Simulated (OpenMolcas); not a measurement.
**Pd⁵⁺ among point charges: CASSCF and CASPT2 levels and susceptibility**

How does a field of 6 point charges split the states of Pd⁵⁺, and what χT follows?

The numbers are computed with OpenMolcas 26.06 (state-averaged CASSCF and CASPT2, spin-orbit coupling by RASSI with atomic mean-field integrals), except any that are marked as measured or tabulated.

## (1) The system

```
Species                           : Pd⁵⁺ (palladium, Z = 46, 41 electrons)
Basis                             : ANO-RCC-VDZP [6s5p3d1f], 43 functions
Scalar Hamiltonian                : DKH2, point nucleus
Inactive shells                   : 1s 2s 2p 3s 3p 3d 4s 4p
Active space                      : 5 electrons in 5 orbitals (4d)
Some configurations of this space : 4d⁵
Orbitals                          : optimised for each spin and parity, averaged over all roots
```

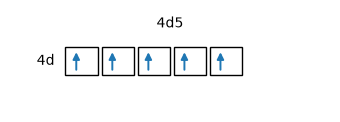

The shells outside the core, filled by Hund's rule for the drawing.

The ion sits among 6 point charges of -1.5 e arranged as an octahedron (Oh), 2.14 Å from the ion.

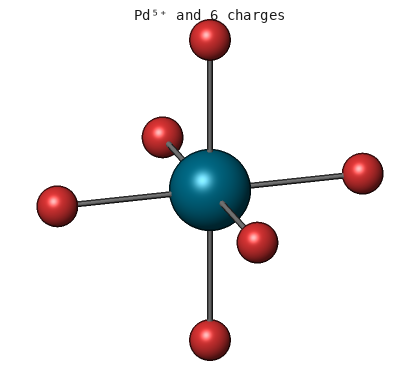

The ion and the point charges (red).

Each step is its own input file, run in one work folder so that later steps find the files of earlier ones. Labels, J, g values, rates, χT and fits are worked out afterwards by a script from the matrices that RASSI stores. The input lists half of the charges; inversion (Group=XYZ) makes the rest.

## (2) Basis and integrals

Input file a.inp:

```
&GATEWAY
Coord
1

Pd 0.0 0.0 0.0
Basis=ANO-RCC-VDZP
Group=XYZ
NoMove
AngMom=0.0 0.0 0.0
AMFI
XField
3 Angstrom 0
2.140000 0.000000 0.000000 -1.500000
0.000000 2.140000 0.000000 -1.500000
0.000000 0.000000 2.140000 -1.500000
&SEWARD
```

The run is started by

```
$ OMP_NUM_THREADS=1 MOLCAS_MEM=1689 MOLCAS_PROJECT=a pymolcas a.inp > a.log
```

The log of the run:

```text
Basis set label: PD.ANO-RCC...6S5P3D1F.

      Electronic valence basis set:
      ------------------
      Associated Effective Charge  46.000000 au
      Associated Actual Charge     46.000000 au
      Nuclear Model: Point charge

      Shell  nPrim  nBasis  Cartesian Spherical Contaminant
         s      21       6        X
         p      18       5        X
         d      13       3                 X
         f       6       1                 X
                  Relativistic Douglas-Kroll-Hess integrals:
                    - DKH order of Hamiltonian: 2
                    - DKH order of Properties : 0
                  Atomic mean-field integrals
```

## (3) Reference wave functions, sextets of even parity, 1 root

Input file a.inp:

```
&RASSCF
FileOrb=start.orb
Symmetry=1
Spin=6
nActEl=5 0 0
Inactive=9 9
Ras2=5 0
CIRoot=1 1 1
SDav=1
CIMx=300
Iter=120 100
PrWF=0.3
OrbListing=Nothing
MaxOrb=0
>>> COPY $Project.JobIph JOB001
```

start.orb holds the contracted functions of the basis, ordered by shell, or the orbitals of the step before.

The log of the run:

```text
Wave function specifications:
      -----------------------------

      Number of closed shell electrons          36
      Number of electrons in active shells       5
      Max number of holes in RAS1 space          0
      Max nr of electrons in RAS3 space          0
      Number of inactive orbitals               18
      Number of active orbitals                  5
      Number of secondary orbitals              20
      Spin quantum number                      2.5
      State symmetry                             1
Orbital specifications:
      -----------------------

      Symmetry species                           1   2
                                                ag  au
      Frozen orbitals                            0   0
      Inactive orbitals                          9   9
      Active orbitals                            5   0
      RAS1 orbitals                              0   0
      RAS2 orbitals                              5   0
      RAS3 orbitals                              0   0
      Secondary orbitals                         7  13
      Deleted orbitals                           0   0
      Number of basis functions                 21  22
      Number of CSFs                             1
      Number of root(s) required                 1
      Iter CI   SX   CI       RASSCF       Energy    max ROT     max BLB   max BLB  Level Ln srch  Step   QN
          iter iter root      energy       change     param      element    value   shift minimum  type update
 Nr of preliminary CI iterations:   1
      Total energies have been shifted. Add                -5000.00 au
        1   1    6    1   -45.94287705    0.00E+00   2.49E-01*   9  12 2  7.46E-01*  0.00   0.00    SX    NO
        2   1    6    1   -47.02055901   -1.08E+00*  4.36E-02    9  15 2  1.81E-01*  0.00   0.00    SX    NO
        3   1    5    1   -47.05069134   -3.01E-02*  2.09E-03    9  15 2  2.50E-02*  0.00   0.00    SX    NO
        4   1    4    1   -47.05093964   -2.48E-04*  1.10E-03   11  18 1  1.83E-03*  0.00   0.00    SX    NO
        5   1    4    1   -47.05094822   -8.58E-06*  1.95E-04    7  13 2  8.80E-04*  0.00   0.79    QN   YES
        6   1    4    1   -47.05094897   -7.49E-07*  3.12E-06    9  12 2 -2.59E-05   0.00   1.01    QN   YES
        7   1    3    1   -47.05094897   -4.59E-10   2.29E-07    9  12 2 -1.39E-06   0.00   1.05    QN   YES
      Convergence after  7 iterations
        8   1    3    1   -47.05094897    3.64E-12   2.29E-07    9  15 2 -4.79E-08   0.00   1.05    QN   YES
      Natural orbitals and occupation numbers for root  1
      sym 1:   1.000000   1.000000   1.000000   1.000000   1.000000
::    RASSCF root number  1 Total energy:  -5047.05094897
```

## (4) CASSCF: quartets of even parity, 24 roots

Input file a.inp:

```
&RASSCF
FileOrb=start.orb
Symmetry=1
Spin=4
nActEl=5 0 0
Inactive=9 9
Ras2=5 0
CIRoot=24 24 1
SDav=24
CIMx=300
Iter=120 100
PrWF=0.3
OrbListing=Nothing
MaxOrb=0
>>> COPY $Project.JobIph JOB002
```

The log of the run, shortened:

```text
[...]
      Number of active orbitals                  5
[...]
      Spin quantum number                      1.5
[...]
      Active orbitals                            5   0
[...]
      Number of CSFs                            24
      Number of root(s) required                24
[...]
      Convergence after  7 iterations
[...]
      Natural orbitals and occupation numbers for root  1
      sym 1:   1.465543   1.012398   0.853684   1.145674   0.522702
      Natural orbitals and occupation numbers for root  2
      sym 1:   1.385910   0.765687   0.610302   1.001667   1.236434
      Natural orbitals and occupation numbers for root  3
      sym 1:   1.206085   1.005762   0.578382   1.412063   0.797707
::    RASSCF root number  1 Total energy:  -5046.90420999
::    RASSCF root number  2 Total energy:  -5046.90420999
::    RASSCF root number  3 Total energy:  -5046.90420999
[...]
::    RASSCF root number 21 Total energy:  -5046.79962005
::    RASSCF root number 22 Total energy:  -5046.79868459
::    RASSCF root number 23 Total energy:  -5046.79868459
::    RASSCF root number 24 Total energy:  -5046.79868459
```

## (5) Reference wave functions, doublets of even parity, 75 roots

Input file a.inp:

```
&RASSCF
FileOrb=start.orb
Symmetry=1
Spin=2
nActEl=5 0 0
Inactive=9 9
Ras2=5 0
CIRoot=75 75 1
SDav=75
CIMx=300
Iter=120 100
PrWF=0.3
OrbListing=Nothing
MaxOrb=0
>>> COPY $Project.JobIph JOB003
```

The log of the run, shortened:

```text
[...]
      Number of active orbitals                  5
[...]
      Spin quantum number                      0.5
[...]
      Active orbitals                            5   0
[...]
      Number of CSFs                            75
      Number of root(s) required                75
[...]
      Convergence after  6 iterations
[...]
      Natural orbitals and occupation numbers for root  1
      sym 1:   1.453067   0.558073   0.525695   1.019571   1.443593
      Natural orbitals and occupation numbers for root  2
      sym 1:   1.457155   0.552210   0.531712   1.022094   1.436829
      Natural orbitals and occupation numbers for root  3
      sym 1:   1.007909   0.533031   0.544218   1.460834   1.454008
::    RASSCF root number  1 Total energy:  -5046.83986687
::    RASSCF root number  2 Total energy:  -5046.83986687
::    RASSCF root number  3 Total energy:  -5046.83986687
[...]
::    RASSCF root number 27 Total energy:  -5046.78657964
::    RASSCF root number 28 Total energy:  -5046.78657964
::    RASSCF root number 29 Total energy:  -5046.78575911
::    RASSCF root number 30 Total energy:  -5046.78575911
```

## (6) RASSI: spin-orbit coupling between the states

Input file a.inp:

```
&RASSI
NrOfJobIphs=3 1 24 75
1
1 2 3 4 5 6 7 8 9 10 11 12 13 14 15 16 17 18 19 20 21 22 23 24
1 2 3 4 5 6 7 8 9 10 11 12 13 14 15 16 17 18 19 20 21 22 23 24 25 26 27
28 29 30 31 32 33 34 35 36 37 38 39 40 41 42 43 44 45 46 47 48 49 50 51
52 53 54 55 56 57 58 59 60 61 62 63 64 65 66 67 68 69 70 71 72 73 74 75
IphNames
JOB001
JOB002
JOB003
EJob
SpinOrbit
DIPRint=1.0
SOCoupling=1000.0
Subsets=2
Property=9
'ANGMOM' 1 'ANGMOM' 2 'ANGMOM' 3 'MLTPL  1' 1 'MLTPL  1' 2 'MLTPL  1' 3
'AMFI' 1 'AMFI' 2 'AMFI' 3
SOProperty=3
'ANGMOM' 1 'ANGMOM' 2 'ANGMOM' 3
```

The run is started by

```
$ OMP_NUM_THREADS=1 MOLCAS_MEM=1689 MOLCAS_PROJECT=a pymolcas a.inp > a.log
```

The log of the run:

```text
SPIN-FREE ENERGIES:
  (Shifted by EMIN (a.u.) =      -5047.0509489687)

 SF State       Relative EMIN(au)   Rel lowest level(eV)    D:o, cm**(-1)      L_eff

     1             0.0000000000        0.0000000000              0.0000         0.0
     2             0.1467389786        3.9929710229          32205.4832         3.8
     3             0.1467389786        3.9929710229          32205.4832         3.8
     4             0.1467389786        3.9929710229          32205.4832         3.8
     5             0.1499742246        4.0810065535          32915.5377         4.0
     6             0.1499742246        4.0810065535          32915.5377         4.0
     7             0.1499742246        4.0810065535          32915.5377         4.0
     8             0.1507282816        4.1015254881          33081.0340         4.0
     9             0.1507282816        4.1015254881          33081.0340         4.0
    10             0.1508577706        4.1050490635          33109.4536         4.0
    11             0.1799725501        4.8973025734          39499.4091         1.6
    12             0.1799725501        4.8973025734          39499.4091         1.6
    13             0.1799725501        4.8973025734          39499.4091         1.6
    14             0.1839949393        5.0067573608          40382.2215         2.0
    15             0.1839949393        5.0067573608          40382.2215         2.0
    16             0.1839949393        5.0067573608          40382.2215         2.0
    17             0.1854813541        5.0472047680          40708.4518         2.0
    18             0.1854813541        5.0472047680          40708.4518         2.0
    26             0.2110820990        5.7438365255          46327.1659         5.8
    27             0.2110820990        5.7438365255          46327.1659         5.8
    28             0.2110820990        5.7438365255          46327.1659         5.8
    29             0.2131530211        5.8001891856          46781.6807         5.8
    30             0.2137439145        5.8162682142          46911.3668         5.9
    31             0.2137439145        5.8162682142          46911.3668         5.9
    32             0.2137439145        5.8162682142          46911.3668         5.9
    33             0.2146206481        5.8401253513          47103.7876         5.9
    34             0.2146206481        5.8401253513          47103.7876         5.9
    35             0.2146206481        5.8401253513          47103.7876         5.9
    36             0.2153958980        5.8612209766          47273.9353         6.0
    37             0.2153958980        5.8612209766          47273.9353         6.0
    38             0.2163313940        5.8866771188          47479.2529         6.0
    39             0.2378086950        6.4711042515          52192.9757         2.9
    40             0.2378086950        6.4711042515          52192.9757         2.9
    41             0.2378086950        6.4711042515          52192.9757         2.9
    42             0.2437325018        6.6322992482          53493.1010         2.4
    43             0.2437325018        6.6322992482          53493.1010         2.4
    19             0.2500709609        6.8047775050          54884.2320         3.0
    20             0.2500709609        6.8047775050          54884.2320         3.0
    21             0.2500709609        6.8047775050          54884.2320         3.0
    44             0.2503657480        6.8127990712          54948.9302         3.2
Eigenvalues of complex Hamiltonian:
   -----------------------------------
  (Shifted by EMIN (a.u.) =      -5047.0509489687)

 SO State       Relative EMIN(au)   Rel lowest level(eV)    D:o, cm**(-1)     J-value

     1            -0.0024944408        0.0000000000              0.0000         2.0
     2            -0.0024944408        0.0000000000              0.0000         2.0
     3            -0.0024934840        0.0000260345              0.2100         2.1
     4            -0.0024934840        0.0000260345              0.2100         2.2
     5            -0.0024934840        0.0000260345              0.2100         1.7
     6            -0.0024934840        0.0000260345              0.2100         1.8
     7             0.1405592691        3.8926897535          31396.6602         2.7
     8             0.1405592691        3.8926897535          31396.6602         2.7
     9             0.1429589922        3.9579895460          31923.3386         2.9
    10             0.1429589922        3.9579895460          31923.3386         2.8
    11             0.1429589922        3.9579895460          31923.3386         2.5
    12             0.1429589922        3.9579895460          31923.3386         2.7
    13             0.1435114178        3.9730218135          32044.5820         3.3
    14             0.1435114178        3.9730218135          32044.5820         3.3
    15             0.1435114178        3.9730218135          32044.5820         3.4
    16             0.1435114178        3.9730218135          32044.5820         3.3
    17             0.1449574010        4.0123690206          32361.9386         2.7
    18             0.1449574010        4.0123690206          32361.9386         2.7
    19             0.1452471927        4.0202546524          32425.5405         2.9
    20             0.1452471927        4.0202546524          32425.5405         2.9
    21             0.1466607179        4.0587186337          32735.7735         3.4
    22             0.1466607179        4.0587186337          32735.7735         3.1
    23             0.1466607179        4.0587186337          32735.7735         3.3
    24             0.1466607179        4.0587186337          32735.7735         3.1
    25             0.1476566444        4.0858191733          32954.3541         3.4
    26             0.1476566444        4.0858191733          32954.3541         4.1
    27             0.1476566444        4.0858191733          32954.3541         4.1
    28             0.1476566444        4.0858191733          32954.3541         3.4
    29             0.1479013670        4.0924784143          33008.0645         4.4
    30             0.1479013670        4.0924784143          33008.0645         4.4
    31             0.1479536800        4.0939019252          33019.5459         3.8
    32             0.1479536800        4.0939019252          33019.5459         3.8
    33             0.1482904401        4.1030656343          33093.4562         4.2
    34             0.1482904401        4.1030656343          33093.4562         4.4
    35             0.1482904401        4.1030656343          33093.4562         3.8
    36             0.1482904401        4.1030656343          33093.4562         3.8
    37             0.1489873313        4.1220290089          33246.4061         3.3
    38             0.1489873313        4.1220290089          33246.4061         3.3
    39             0.1492211146        4.1283905774          33297.7156         3.1
    40             0.1492211146        4.1283905774          33297.7156         3.1
    41             0.1492211146        4.1283905773          33297.7156         4.1
Weights of the five most important spin-orbit-free states for each spin-orbit state.

 SO State  Total energy (au)           Spin-free states, spin, and weights
 -------------------------------------------------------------------------------------------------------
    1        -0.002494       1 2.5  0.9857   12 1.5  0.0039   13 1.5  0.0039   11 1.5  0.0039    4 1.5  0.0008
    2        -0.002494       1 2.5  0.9857   12 1.5  0.0039   11 1.5  0.0039   13 1.5  0.0039    4 1.5  0.0008
    3        -0.002493       1 2.5  0.9857   11 1.5  0.0042   12 1.5  0.0039   13 1.5  0.0037    2 1.5  0.0008
    4        -0.002493       1 2.5  0.9857   13 1.5  0.0041   11 1.5  0.0041   12 1.5  0.0037    2 1.5  0.0009
    5        -0.002493       1 2.5  0.9857   13 1.5  0.0044   12 1.5  0.0042   11 1.5  0.0033    4 1.5  0.0010
    6        -0.002493       1 2.5  0.9857   11 1.5  0.0042   12 1.5  0.0040   13 1.5  0.0036    3 1.5  0.0008
    7         0.140559       3 1.5  0.2382    2 1.5  0.2382    4 1.5  0.2382    6 1.5  0.0440    5 1.5  0.0440
    8         0.140559       4 1.5  0.2382    3 1.5  0.2382    2 1.5  0.2382    6 1.5  0.0440    5 1.5  0.0440
    9         0.142959       4 1.5  0.3653    3 1.5  0.2610    2 1.5  0.2242    8 1.5  0.0224    9 1.5  0.0224
   10         0.142959       4 1.5  0.4894    2 1.5  0.2278    3 1.5  0.1333    9 1.5  0.0224    8 1.5  0.0224
   11         0.142959       2 1.5  0.4418    3 1.5  0.2249    4 1.5  0.1838    8 1.5  0.0224    9 1.5  0.0224
   12         0.142959       3 1.5  0.5148    2 1.5  0.2402    4 1.5  0.0954    9 1.5  0.0224    8 1.5  0.0224
```

Time for these steps: 22 s (1 thread of Arm Neoverse V2, shared host).

States without spin-orbit coupling:

```csv
state,degeneracy,E (cm-1),free-ion L (%)
6A1,1,0,S (100)
4T1,3,32205,G (88)
4T2,3,32916,G (99)
4E,2,33081,G (100)
4A1,1,33109,G (100)
4T1,3,39499,P (89)
4T2,3,40382,D (98)
4E,2,40708,D (100)
2T2,3,46327,I (88)
2A2,1,46782,I (93)
2T1,3,46911,I (95)
2T2,3,47104,I (96)
2E,2,47274,I (99)
2A1,1,47479,I (100)
2T2,3,52193,D (62)
2E,2,53493,D (90)
4T1,3,54884,F (100)
2T1,3,54949,F (89)
4A2,1,55160,F (100)
4T2,3,55366,F (98)
2A2,1,55634,F (93)
2T2,3,55978,F (50)
2T1,3,58022,H (82)
2E,2,58202,H (52)
```

With spin-orbit coupling:

```csv
E (cm-1),Degeneracy,Label,2S+1,g
0.0,2,Γ7,6,3.33 3.33 3.33
0.2,4,Γ8,6,
31397,2,Γ7,4,2.13 2.13 2.13
31923,4,Γ8,4,
32045,4,Γ8,4,
32362,2,Γ7,4,1.99 1.99 1.99
32426,2,Γ6,4,1.70 1.70 1.70
32736,4,Γ8,4,
32954,4,Γ8,4,
33008,2,Γ6,4,4.29 4.29 4.29
33020,2,Γ7,4,2.56 2.56 2.56
33093,4,Γ8,4,
33246,2,Γ6,4,0.12 0.12 0.12
33298,4,Γ8,4,
36698,4,Γ8,4,
37102,2,Γ7,4,2.43 2.43 2.43
37593,4,Γ8,4,
38808,2,Γ6,4,1.87 1.87 1.87
39964,2,Γ6,4,3.12 3.12 3.12
40293,4,Γ8,4,
40733,2,Γ7,4,4.09 4.09 4.09
42063,2,Γ6,4,0.64 0.64 0.64
42457,4,Γ8,4,
42806,2,Γ7,4,2.25 2.25 2.25
```

The table of states holds 24 of 43 computed; the rest, higher up, is left out. Principal g values are given for doublets only; a zero marks a field direction without first-order Zeeman splitting.

Powder χT (cm³ K/mol): 4.36 at 2 K, 4.36 at 5 K, 4.36 at 10 K, 4.36 at 20 K, 4.36 at 50 K, 4.36 at 100 K, 4.36 at 150 K, 4.36 at 200 K, 4.36 at 250 K, 4.36 at 300 K.

A ligand-field fit to the states below 45000 cm-1 gives 10Dq = 2570 cm-1, B = 1085 cm-1 and C = 4442 cm-1 (C/B = 4.09), with a deviation of 24 cm-1.

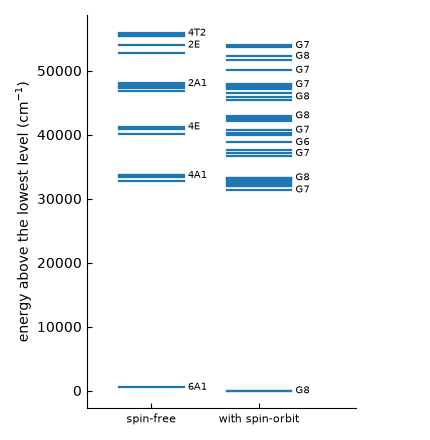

The states in the field without (left) and with (right) spin-orbit coupling.

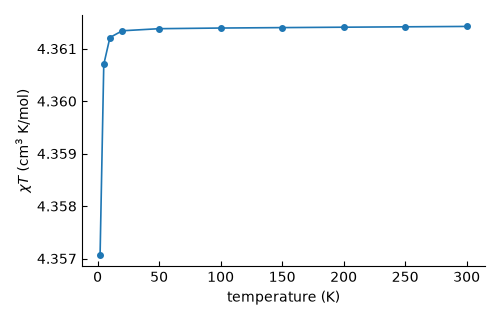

χT against temperature.

[end of part 1 of 2]
